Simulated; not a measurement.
# ²³Na MAS NMR of NaOH at two fields

NaOH in the trigonal space group R3m. The field gradients at the nuclei come from a PBE calculation by the program. ²³Na has spin 3/2. Drawn is its central transition under fast spinning, to second order in the quadrupolar coupling, with 0.25 ppm of broadening; dotted lines mark the isotropic shift.

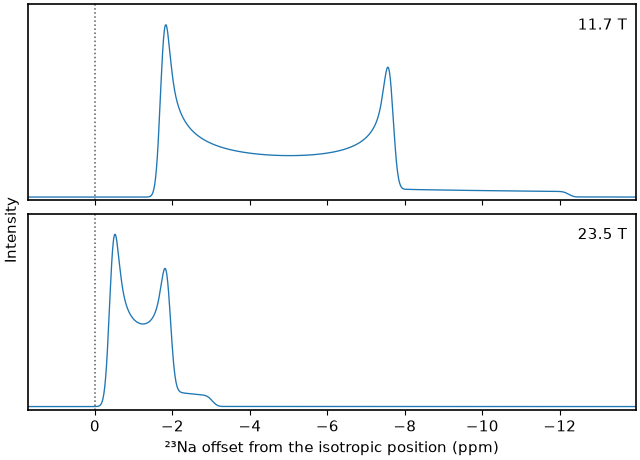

| site | neighbours | atoms in the computed cell | C_Q (MHz) | η |
| --- | --- | --- | --- | --- |
| Na | six O at 2.39 to 2.72 Å | 1 | 1.84 | 0.00 |

One site gives one such line: its steps and horns come from crystallites in all orientations, not from several sites. The second-order effect pulls the line to the right of its isotropic position, the centre of gravity of Na by 4.9 ppm at 11.7 T and by 1.2 ppm at 23.5 T. In ppm it falls with the square of the field, so the line also narrows by the same factor, 4.0. NMR of NaOH has been measured on another structure (Cmcm).

Measured cost: 1.4 s on 2 threads of Arm Neoverse N1, shared host (SCF and fields at the nuclei, PBE, NaHO, 3 atoms, k-mesh 6×6×6, cutoff 420 eV).
